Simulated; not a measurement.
# H_O (+2) in a 64-atom cell of SiBi2O5 (Cmc2_1)

Wanted: the geometry of H_O at charge +2 in SiBi2O5 (Cmc2_1), and the states that it brings. We take a cell of 64 host atoms with 1 O taken out and 1 H put in.

Program: an electronic-structure code. Level of theory: plane-wave PAW DFT, PBEsol; relaxation and single points of a defect supercell at fixed charge in a uniform background. Results are calculated unless marked as measured.

## 1. The starting structure

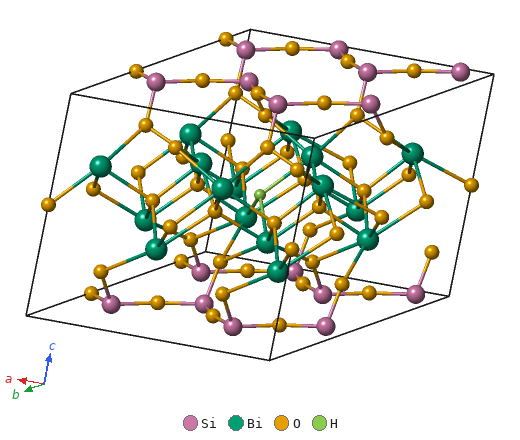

The starting structure, seen from a free direction (silicon pink, bismuth teal, oxygen orange, hydrogen green). Some periodic images of atoms are drawn too.

The cell holds 64 atoms: 8 Si, 16 Bi, 39 O and 1 H. Cell: a = 10.655 Å, b = 10.961 Å, c = 8.065 Å, α = 109.9°, β = 90.0°, γ = 90.0°. It derives from SiBi2O5 (space group Cmc2_1). Nearest the centre at fractional (0.492, 0.621, 0.501): H23 at 0.00 Å, Bi22 at 2.18 Å, Bi36 at 2.26 Å, Bi19 at 2.31 Å, Bi53 at 2.49 Å, O57 at 2.67 Å, O25 at 2.67 Å, O26 at 2.74 Å. The cell carries charge +2.

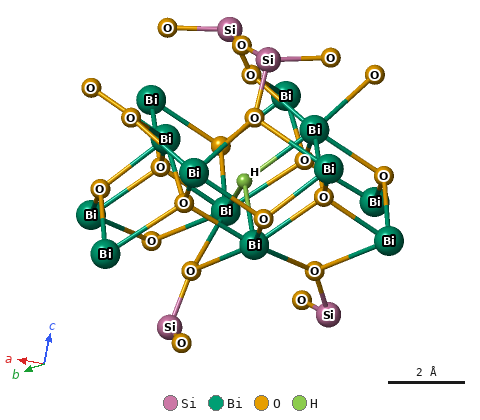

The atoms within 5 Å of the centre.

The host's dielectric constants go in as inputs: (4.57, 5.22, 5.26) for the electrons alone, (17.71, 36.94, 38.67) with the ions, computed on the host (DFPT, PBEsol).

The cell's shortest repeat is 8.1 Å.

Spin is on, and the cell's moment is fixed at 1 μB.

## 2. Relaxation, PBEsol

Each atom starts 0.08 Å or so off its site in a random direction. Forces are taken at one point at (¼, ¼, ¼). The cell holds 2 electrons fewer than the neutral one, with a uniform background that keeps it neutral on the whole. The electron count is odd, so at least one spin is unpaired; this run locks the moment at 1 μB.

File qp2_M1.relax/input.yaml:

```yaml
crystal:
  lattice:
    - [0.0, 0.0, -10.65471664]
    - [0.0, 10.96114708, 0.0]
    - [7.58560183, -2.74028677, 0.0]
  atoms:
    - { symbol: Si, position: [0.09979306, 0.16058631, 0.0] }
    - { symbol: Si, position: [0.34979306, 0.33941369, 0.0] }
    - { symbol: Bi, position: [0.37758924, 0.02779022, 0.66926942] }
    - { symbol: Bi, position: [0.12758924, 0.47220978, 0.33073058] }
    - { symbol: Bi, position: [0.12758924, 0.30684449, 0.66926942] }
    - { symbol: Bi, position: [0.37758924, 0.19315551, 0.33073058] }
    - { symbol: O, position: [0.49242839, 0.1206775, 0.50094877] }
    - { symbol: O, position: [0.24242839, 0.3793225, 0.49905123] }
    - { symbol: O, position: [0.24242839, 0.12979689, 0.50094877] }
    - { symbol: O, position: [0.49242839, 0.37020311, 0.49905123] }
    - { symbol: O, position: [0.08770652, 0.04099567, 0.81619981] }
    - { symbol: O, position: [0.33770652, 0.45900433, 0.18380019] }
    - { symbol: O, position: [0.48575963, 0.26527088, 0.0] }
    - { symbol: O, position: [0.23575963, 0.23472912, 0.0] }
    - { symbol: O, position: [0.08770652, 0.13289577, 0.18380019] }
    - { symbol: O, position: [0.33770652, 0.36710423, 0.81619981] }
    - { symbol: Si, position: [0.09979306, 0.66058631, 0.0] }
    - { symbol: Si, position: [0.34979306, 0.83941369, 0.0] }
    - { symbol: Bi, position: [0.37758924, 0.52779022, 0.66926942] }
    - { symbol: Bi, position: [0.12758924, 0.97220978, 0.33073058] }
    - { symbol: Bi, position: [0.12758924, 0.80684449, 0.66926942] }
    - { symbol: Bi, position: [0.37758924, 0.69315551, 0.33073058] }
    - { symbol: H, position: [0.49242839, 0.6206775, 0.50094877] }
    - { symbol: O, position: [0.24242839, 0.8793225, 0.49905123] }
    - { symbol: O, position: [0.24242839, 0.62979689, 0.50094877] }
    - { symbol: O, position: [0.49242839, 0.87020311, 0.49905123] }
    - { symbol: O, position: [0.08770652, 0.54099567, 0.81619981] }
    - { symbol: O, position: [0.33770652, 0.95900433, 0.18380019] }
    - { symbol: O, position: [0.48575963, 0.76527088, 0.0] }
    - { symbol: O, position: [0.23575963, 0.73472912, 0.0] }
    - { symbol: O, position: [0.08770652, 0.63289577, 0.18380019] }
    - { symbol: O, position: [0.33770652, 0.86710423, 0.81619981] }
    - { symbol: Si, position: [0.59979306, 0.16058631, 0.0] }
    - { symbol: Si, position: [0.84979306, 0.33941369, 0.0] }
    - { symbol: Bi, position: [0.87758924, 0.02779022, 0.66926942] }
    - { symbol: Bi, position: [0.62758924, 0.47220978, 0.33073058] }
    - { symbol: Bi, position: [0.62758924, 0.30684449, 0.66926942] }
    - { symbol: Bi, position: [0.87758924, 0.19315551, 0.33073058] }
    - { symbol: O, position: [0.99242839, 0.1206775, 0.50094877] }
    - { symbol: O, position: [0.74242839, 0.3793225, 0.49905123] }
    - { symbol: O, position: [0.74242839, 0.12979689, 0.50094877] }
    - { symbol: O, position: [0.99242839, 0.37020311, 0.49905123] }
    - { symbol: O, position: [0.58770652, 0.04099567, 0.81619981] }
    - { symbol: O, position: [0.83770652, 0.45900433, 0.18380019] }
    - { symbol: O, position: [0.98575963, 0.26527088, 0.0] }
    - { symbol: O, position: [0.73575963, 0.23472912, 0.0] }
    - { symbol: O, position: [0.58770652, 0.13289577, 0.18380019] }
    - { symbol: O, position: [0.83770652, 0.36710423, 0.81619981] }
    - { symbol: Si, position: [0.59979306, 0.66058631, 0.0] }
    - { symbol: Si, position: [0.84979306, 0.83941369, 0.0] }
    - { symbol: Bi, position: [0.87758924, 0.52779022, 0.66926942] }
    - { symbol: Bi, position: [0.62758924, 0.97220978, 0.33073058] }
    - { symbol: Bi, position: [0.62758924, 0.80684449, 0.66926942] }
    - { symbol: Bi, position: [0.87758924, 0.69315551, 0.33073058] }
    - { symbol: O, position: [0.99242839, 0.6206775, 0.50094877] }
    - { symbol: O, position: [0.74242839, 0.8793225, 0.49905123] }
    - { symbol: O, position: [0.74242839, 0.62979689, 0.50094877] }
    - { symbol: O, position: [0.99242839, 0.87020311, 0.49905123] }
    - { symbol: O, position: [0.58770652, 0.54099567, 0.81619981] }
    - { symbol: O, position: [0.83770652, 0.95900433, 0.18380019] }
    - { symbol: O, position: [0.98575963, 0.76527088, 0.0] }
    - { symbol: O, position: [0.73575963, 0.73472912, 0.0] }
    - { symbol: O, position: [0.58770652, 0.63289577, 0.18380019] }
    - { symbol: O, position: [0.83770652, 0.86710423, 0.81619981] }
  host:
    repeats: [2, 2, 1]
    atoms:
      - { symbol: Si, position: [0.19958612, 0.32117263, 0.0] }
      - { symbol: Si, position: [0.69958612, 0.67882737, 0.0] }
      # ... 14 more atoms of the perfect host
total_charge: 2
basis:
  ecutwfc: 420
  xc_grid: 2
hamiltonian:
  xc: pbesol
kpoints:
  mp_grid: { grid: [1, 1, 1], shift: [0.25, 0.25, 0.25] }
magnetization:
  spin_polarized: true
  initial_magnetization: 1
  spin_locking: { lock_magnetization: hard }
scf:
  occupations: { method: fixed }
  max_iter: 100
output:
  forces: true
  charged_corrections:
    epsilon: [4.57, 5.22, 5.26]
    static_epsilon: [17.71, 36.94, 38.67]
    defect_position: [0.492498, 0.619727, 0.500303]
relax:
  f_tol: 0.02
  max_steps: 80
  random_displacement: { amplitude: 0.08, seed: 5930 }
checkpoint:
  write: "../qp2_M1.relax.run"
  compress: false
  write_wavefunctions: true
  write_every: 100000
```

The run is started by

```sh
$ dft run input.yaml --threads 4 --pin off --max-ram 6594MiB --backend cpu --events-out ev --progress --plain --runs-dir out
```

Numbers of over 12 decimals in the logs are rounded to 6 here.

The log of the run:

```text
[... repeated set-up lines and file paths are left out, and long positions are rounded to six places ...]
Engine: dft, x86_64-unknown-linux-gnu
Pseudopotentials: kind: paw
Pseudopotential: Si, paw, valence charge 4, recommended cutoff 420 eV (normal), Si.paw
Pseudopotential: Bi, paw, valence charge 15, recommended cutoff 420 eV (normal), Bi.paw
Pseudopotential: O, paw, valence charge 6, recommended cutoff 420 eV (normal), O.paw
Pseudopotential: H, paw, valence charge 1, recommended cutoff 420 eV (normal), H.paw
Functional definition: PBEsol
  exchange = pbesol_x
  correlation = pbesol_c
Crystal: 64 atoms, lattice volume = 885.907 Å³
Basis set: ecut = 420 eV, 17341 PW (Γ), exchange–correlation on 144×150×108 points (8 copies of the dense FFT grid, shifted against one another)
Bands: 317, of which v1, the nominal top of the filled ones, is band 253 counted from 1 (252 counted from 0)
Symmetry: 1 space group operations
k-points: 1
Non-local potential: Si, projectors of the file, l = 0: 2, l = 1: 2, l = 2: 2
Non-local potential: Bi, projectors of the file, l = 0: 2, l = 1: 2, l = 2: 2, l = 3: 2
Non-local potential: O, projectors of the file, l = 0: 2, l = 1: 2, l = 2: 1
Non-local potential: H, projectors of the file, l = 0: 2, l = 1: 1
PAW form: soft (Blöchl's): semilocal exchange-correlation on the pseudo side does not see the compensation charge
PAW frozen core: Si, regenerated for the run's functional, and the local potential with it (the file was generated under x = pbe(κ = 0.804, μ = 0.219515), c = pbe(β = 0.066725))
PAW frozen core: Bi, regenerated for the run's functional, and the local potential with it (the file was generated under x = pbe(κ = 0.804, μ = 0.219515), c = pbe(β = 0.066725))
PAW frozen core: O, regenerated for the run's functional, and the local potential with it (the file was generated under x = pbe(κ = 0.804, μ = 0.219515), c = pbe(β = 0.066725))
PAW one-centre angular grid: Si, 110 points (default); XC on 64 Gauss nodes
PAW one-centre angular grid: Bi, 590 points (default); XC on 64 Gauss nodes
PAW one-centre angular grid: O, 110 points (default); XC on 64 Gauss nodes
PAW one-centre angular grid: H, 110 points (default); XC on 64 Gauss nodes
Initial density: superposition of atomic densities (chi_scale 0.1, normalization cell, long waves kept (reshape's long-wave potential 0.49 eV rms))
Starting moments: Σ|m| = 1 μB on 64 of 64 sites
Initial wavefunctions: pseudopotential atomic-orbital guess
Functional: x = pbesol(κ = 0.804, μ = 0.123457), c = pbesol(β = 0.046)
SCF iter   1: F=—  HF=-222780.321095 eV  |F-HF|=—  |Δ(HF+E_count)|=         —  Δρ=3.66e-2 (↑3.65e-2 ↓3.66e-2)  dr2=5.07e1  dr2_m=5.36e-2  M=1.000 μB ∫|m|=1.038 μB  β_m=0.30  ethr=3.10e-3  ⟨swp⟩=5.0  Hψ=1910  notcnv=0  defer=122
preconditioner: auto → Resta (q_TF=auto, 2.484 Å⁻¹)  ε∞=3.3  [insulator: Δε(μ)=0.074 eV  Ē_g=18.311 eV  n_scr=230 (ndim 8)  ℏωp=28.0 eV  f_vac=0.006  ε∞_Penn≈3.3]
spin=Collinear: Resta preconditioning applied to the charge; magnetization (m = ρ↑ − ρ↓) channel mixes plain (no charge-response kernel on spin).
SCF iter   2: F=—  HF=-222770.462621 eV  |F-HF|=—  |Δ(HF+E_count)|=    9.86e0  Δρ=2.21e-2 (↑2.18e-2 ↓2.21e-2)  dr2=1.64e1  dr2_m=2.16e-2  M=1.000 μB ∫|m|=1.043 μB  β_m=0.46  ethr=3.10e-3  ⟨swp⟩=2.0  Hψ=1005  notcnv=0  defer=121
SCF iter   3: F=—  HF=-222766.624418 eV  |F-HF|=—  |Δ(HF+E_count)|=    3.84e0  Δρ=1.13e-2 (↑8.63e-3 ↓1.13e-2)  dr2=3.41e0  dr2_m=7.65e-2  M=1.000 μB ∫|m|=1.106 μB  β_m=0.52  ethr=3.10e-3  ⟨swp⟩=4.0  Hψ=1030  notcnv=0  defer=125
SCF iter   4: F=—  HF=-222766.476369 eV  |F-HF|=—  |Δ(HF+E_count)|=   1.48e-1  Δρ=8.80e-3 (↑5.14e-3 ↓8.80e-3)  dr2=2.19e0  dr2_m=5.32e-2  M=1.000 μB ∫|m|=1.117 μB  β_m=0.46  ethr=6.75e-4  ⟨swp⟩=2.0  Hψ=766  notcnv=0  defer=125
SCF iter   5: F=—  HF=-222766.246295 eV  |F-HF|=—  |Δ(HF+E_count)|=   2.30e-1  Δρ=3.39e-3 (↑1.88e-3 ↓3.39e-3)  dr2=2.34e-1  dr2_m=1.28e-2  M=1.000 μB ∫|m|=1.103 μB  β_m=0.51  ethr=4.33e-4  ⟨swp⟩=2.0  Hψ=663  notcnv=0  defer=125
SCF iter   6: F=—  HF=-222766.255156 eV  |F-HF|=—  |Δ(HF+E_count)|=   8.86e-3  Δρ=2.46e-3 (↑1.43e-3 ↓2.46e-3)  dr2=1.43e-1  dr2_m=6.45e-3  M=1.000 μB ∫|m|=1.101 μB  β_m=0.48  ethr=4.63e-5  ⟨swp⟩=3.0  Hψ=806  notcnv=0  defer=125
SCF iter   7: F=—  HF=-222766.253583 eV  |F-HF|=—  |Δ(HF+E_count)|=   1.57e-3  Δρ=9.54e-4 (↑7.39e-4 ↓9.54e-4)  dr2=2.65e-2  dr2_m=5.97e-4  M=1.000 μB ∫|m|=1.105 μB  β_m=0.51  ethr=2.82e-5  ⟨swp⟩=2.0  Hψ=705  notcnv=0  defer=125
SCF iter   8: F=—  HF=-222766.256994 eV  |F-HF|=—  |Δ(HF+E_count)|=   3.41e-3  Δρ=5.84e-4 (↑3.40e-4 ↓5.84e-4)  dr2=9.39e-3  dr2_m=3.23e-4  M=1.000 μB ∫|m|=1.107 μB  β_m=0.48  ethr=5.24e-6  ⟨swp⟩=2.0  Hψ=805  notcnv=0  defer=125
SCF iter   9: F=—  HF=-222766.259633 eV  |F-HF|=—  |Δ(HF+E_count)|=   2.64e-3  Δρ=2.32e-4 (↑1.50e-4 ↓2.32e-4)  dr2=1.34e-3  dr2_m=4.95e-5  M=1.000 μB ∫|m|=1.109 μB  β_m=0.60  ethr=1.86e-6  ⟨swp⟩=1.5  Hψ=635  notcnv=0  defer=125
SCF iter  10: F=—  HF=-222766.260722 eV  |F-HF|=—  |Δ(HF+E_count)|=   1.09e-3  Δρ=1.50e-4 (↑1.08e-4 ↓1.50e-4)  dr2=7.26e-4  dr2_m=1.46e-5  M=1.000 μB ∫|m|=1.109 μB  β_m=0.56  ethr=2.65e-7  ⟨swp⟩=2.0  Hψ=803  notcnv=0  defer=125
[...]
relax step   8: F+E_penalty+E_count = -222769.63326093 eV  Δ(F+E_penalty+E_count) = -5.054e-3 eV  max|allowed force component| = 5.179e-2 eV/Å  Δτ_max = 0.0358 Å  (11 SCF iters, accepted)
relax step   9: F+E_penalty+E_count = -222769.63328029 eV  Δ(F+E_penalty+E_count) = -1.936e-5 eV  max|allowed force component| = 6.448e-2 eV/Å  Δτ_max = 0.0357 Å  (11 SCF iters, accepted)
relax step  10: F+E_penalty+E_count = -222769.63526371 eV  Δ(F+E_penalty+E_count) = -1.983e-3 eV  max|allowed force component| = 3.184e-2 eV/Å  Δτ_max = 0.0197 Å  (9 SCF iters, dr2 threshold 3.77e-6 eV, accepted)
relax step  11: F+E_penalty+E_count = -222769.63594790 eV  Δ(F+E_penalty+E_count) = -6.842e-4 eV  max|allowed force component| = 2.160e-2 eV/Å  Δτ_max = 0.0088 Å  (10 SCF iters, accepted)
relax step  12: F+E_penalty+E_count = -222769.63598929 eV  Δ(F+E_penalty+E_count) = -4.139e-5 eV  max|allowed force component| = 2.124e-2 eV/Å  Δτ_max = 0.0043 Å  (9 SCF iters, accepted)
[...]
relax step  13: F+E_penalty+E_count = -222769.63616309 eV  Δ(F+E_penalty+E_count) = -1.738e-4 eV  max|allowed force component| = 7.032e-3 eV/Å  Δτ_max = 0.0029 Å  (8 SCF iters, accepted)
NSCF: frozen V_eff on 1 k-points
the band table was solved once a step of the walk had ended and its energy, with any forces and stress, was formed, with the checks that follow a solve (2722 applications of the Hamiltonian). They found nothing against the state; [...]
SCF converged after 8 iterations
Stability checked in part: among states of this total moment the steps that led to this state did not find it unstable. No probe was made; neither looks for a lower state of another moment (fixed_total_moment; see scf.lower_state_search)
Magnetization: 1.0000 μB (253.0000 up, 252.0000 down)
Absolute magnetization: 1.0971 μB (∫|ρ↑−ρ↓|, with the PAW one-centre terms)
Spin contamination: 0.0005 ħ² per cell (⟨S²⟩ above its minimum at these occupations)
Per-site moments (μB) at R_I (Å): [(-0.00020074, 0.667983), (-0.00016937, 0.666671), (0.00325105, 0.906151), [... 61 left out ...]
Free energy (F): -222769.636163 eV
Harris-Foulkes:  -222769.636163 eV  (|F-HF|=4.07e-9)
Internal energy: -222769.636163 eV  (E = F + TS)
E sigma→0 (E₀):  -222769.636163 eV
Fermi energy:    8.172138 (↑ 8.172138, ↓ 8.168559) eV
--- Per-component energies (eV) ---
  E_band       = -1551.587199
  E_kinetic    = 12025.182244
  E_local      = -39140.829673  (includes V_loc(G=0)·N_el)
  E_nonlocal   = 11140.971632
  E_hartree    = 13402.469690
  E_xc         = -5698.344828
  E_vxc        = -6344.806642  (∫ρ·V_xc dr)
  E_paw        = -178100.227796  (= ΣΔE_a)
  E_vpaw       = -6037.131546  (= ΣTr[D̂ρ^β])
  E_aug_tail   = 0.087313  (compensation charges beyond the density's cutoff)
  E_ewald      = -36402.009495
  E_core_change = 3.064749  (= ΣΔE_core)
  E_smearing   = -0.000000  (= −TS)
  E_closure    = 0.000000  (closes the sum)
  E_deformation_potential = 31.892368  (in the stress; not in F)
  Σ components = -222769.636163   (vs F -222769.636163, Δ=0.00e0)
--- Forces (eV/Å), atoms counted from 1 ---
  atom   1  Si    -0.00703219     0.00362172     0.00050120
  atom   2  Si    -0.00116369    -0.00034486    -0.00114592
  [... 7 atoms left out ...]
  atom  10  O      0.00214955     0.00174613     0.00054411
  [... 8 atoms left out ...]
  atom  19  Bi    -0.00341541    -0.00201410    -0.00308761
  [... 2 atoms left out ...]
  atom  22  Bi     0.00020778    -0.00018399    -0.00318619
  atom  23  H      0.00145740     0.00003344     0.00402098
  [... 1 atom left out ...]
  atom  25  O      0.00072120     0.00100143    -0.00208791
  atom  26  O      0.00083021     0.00014372    -0.00018148
  [... 9 atoms left out ...]
  atom  36  Bi    -0.00029634     0.00019001    -0.00084983
  [... 16 atoms left out ...]
  atom  53  Bi    -0.00066370    -0.00240210    -0.00076795
  [... 3 atoms left out ...]
  atom  57  O      0.00143586    -0.00020358     0.00051668
  [... 5 atoms left out ...]
  atom  63  O      0.00053548    -0.00012706     0.00064699
  [... 1 atom left out ...]
  max |Σ_I F_I| component: 1.97e-5 eV/Å
--- Charged-cell corrections in eV (Makov–Payne, q = +2.000 e, ε = [17.710, 36.940, 38.670]) ---
  F (periodic)     = -222769.636163  (uncorrected; the corrections below are reported, never added to it)
  E_corr1          = +0.290426  (monopole, q²α_M/2ε̄L, of the cell on which ε is isotropic)
  F Makov-Payne    = -222769.345737  (F + E_corr1; no measured alignment; for a localised charge, not one spread in a band: unchecked)
  no potential alignment in this run, which stands beside a crystal: run the host's input off dft write-host-input, and read the two finished runs by dft place-levels (neither reads a slab, a wire or a sheet, whose cell leaves a vacuum)
--- Band table (eV) ---
  k-point 0 ↑: bands = ["-13.5020", "-13.4852", "-13.4661", "-13.4504", [... 309 left out ...] "17.5559", "17.6657", "17.7472", "17.8201"]
  k-point 0 ↓: bands = ["-13.4985", "-13.4812", "-13.4627", "-13.4447", [... 309 left out ...] "17.5622", "17.6745", "17.7556", "17.8274"]
--- Relaxed structure (13 steps of the walk, 12 accepted, 0 SCFs on fresh bases) ---
  F+E_penalty+E_count = -222769.63616309 eV   max|allowed force component| = 7.032e-3 eV/Å
  atoms:
    - { symbol: Si, position: [0.100752, 0.161200, -0.000117] }
    - { symbol: Si, position: [0.350209, 0.339545, 0.000457] }
    [... 7 atoms left out ...]
    - { symbol: O, position: [0.491194, 0.373220, 0.500183] }
    [... 8 atoms left out ...]
    - { symbol: Bi, position: [0.373564, 0.518515, 0.681434] }
    [... 2 atoms left out ...]
    - { symbol: Bi, position: [0.381621, 0.691842, 0.331241] }
    - { symbol: H, position: [0.485385, 0.616316, 0.476884] }
    [... 1 atom left out ...]
    - { symbol: O, position: [0.244076, 0.629366, 0.502825] }
    - { symbol: O, position: [0.494110, 0.867486, 0.500891] }
    [... 9 atoms left out ...]
    - { symbol: Bi, position: [0.636056, 0.470093, 0.321903] }
    [... 16 atoms left out ...]
    - { symbol: Bi, position: [0.633979, 0.818122, 0.681906] }
    [... 3 atoms left out ...]
    - { symbol: O, position: [0.734827, 0.631301, 0.502029] }
    [... 5 atoms left out ...]
    - { symbol: O, position: [0.590066, 0.633410, 0.184820] }
    [... 1 atom left out ...]
```

The job ended after 2.9 min (4 threads of Intel Xeon 6975P-C (Granite Rapids), shared host; peak memory 3.2 GiB; 11 min of CPU time).

Relaxation path:

```
step  energy less that of the first step (eV)  largest force component (eV/Å)
   1                                   0.0000                          5.3844
   2                                  -2.1791                          3.5176
   3                                  -3.1504                          0.4041
   4                                  -3.3360                          0.2539
   5                                  -3.3556                          0.1827
   6                                  -3.3672                          0.0544
   7                                  -3.3548                          0.1145
   8                                  -3.3723                          0.0518
   9                                  -3.3723                          0.0645
  10                                  -3.3743                          0.0318
  11                                  -3.3750                          0.0216
  12                                  -3.3750                          0.0212
  13                                  -3.3752                          0.0070
```

Relaxation step 7 was tried and not accepted.

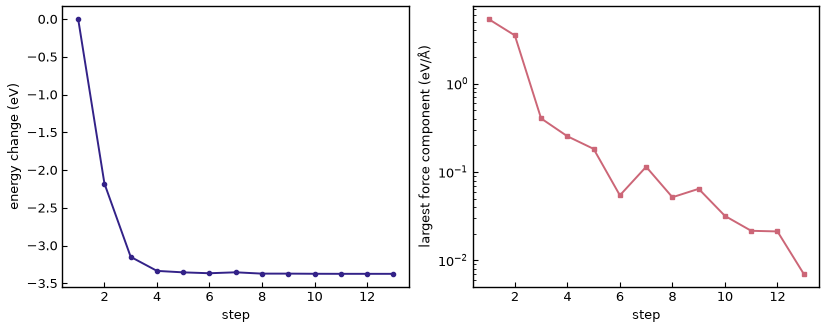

Energy and largest force along the relaxation.

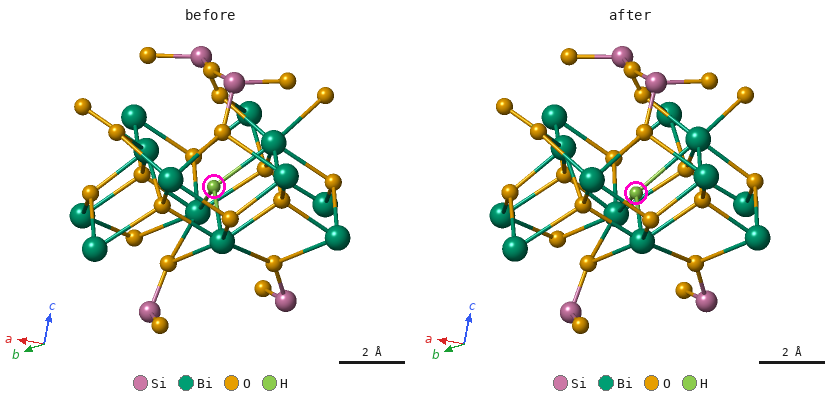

Before and after: the atoms that start within 5 Å of the centre. H23, which moves most, is ringed if it is among them.

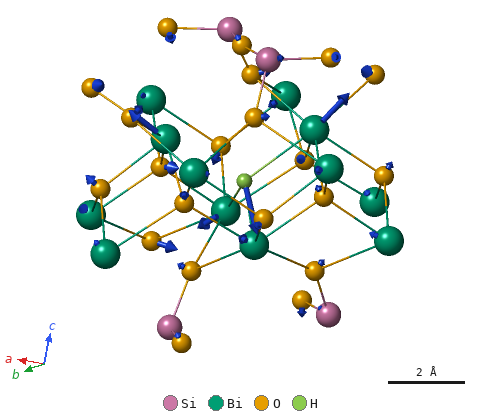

Displacements in the relaxation from the typed sites near the centre, exaggerated, the mean shift taken out; the longest in the cell stands for 0.19 Å.

The atoms that moved most (Å, from the sites as typed, ahead of the random displacement, the mean shift of all atoms taken out):

```
atom      dx      dy      dz  length
 H23  -0.178   0.024   0.072   0.194
Bi19   0.096  -0.130   0.040   0.166
Bi53   0.100   0.094  -0.071   0.155
Bi36  -0.063   0.006  -0.093   0.112
 O44  -0.014  -0.007   0.091   0.092
 O64   0.031   0.043   0.070   0.088
 O57   0.012   0.019   0.078   0.082
 O16   0.029   0.064   0.000   0.071
```

The largest force component ends at 0.0070 eV/Å, within the tolerance of 0.02 eV/Å. The energy fell by 3.38 eV, counted from the randomly displaced start.

Neighbours of H23 at the end:

| atom | distance (Å) |
| --- | --- |
| Bi22 | 1.987 |
| Bi36 | 2.312 |
| Bi19 | 2.548 |
| O25 | 2.580 |
| O57 | 2.666 |
| O63 | 2.670 |
| O26 | 2.695 |
| O10 | 2.735 |
| Bi53 | 2.766 |

(Continued in part 2 of 2.)

[Logs are printed without paths, hosts, clocks, repeated set-up lines and the standing remarks that a program may print on its own settings, such as how far it seeks lower states.]

[Hosts, paths, dates, database ids (printed as entryN), source tags and the programs' standing remarks are cut or masked in the printed files.]

[A defect's name tells the site on which it was built; relaxed atoms can leave that site.]

[For some hosts the program warned that the k-mesh of the response run may be too coarse for force constants and the static dielectric constant; such warnings are not shown here.]
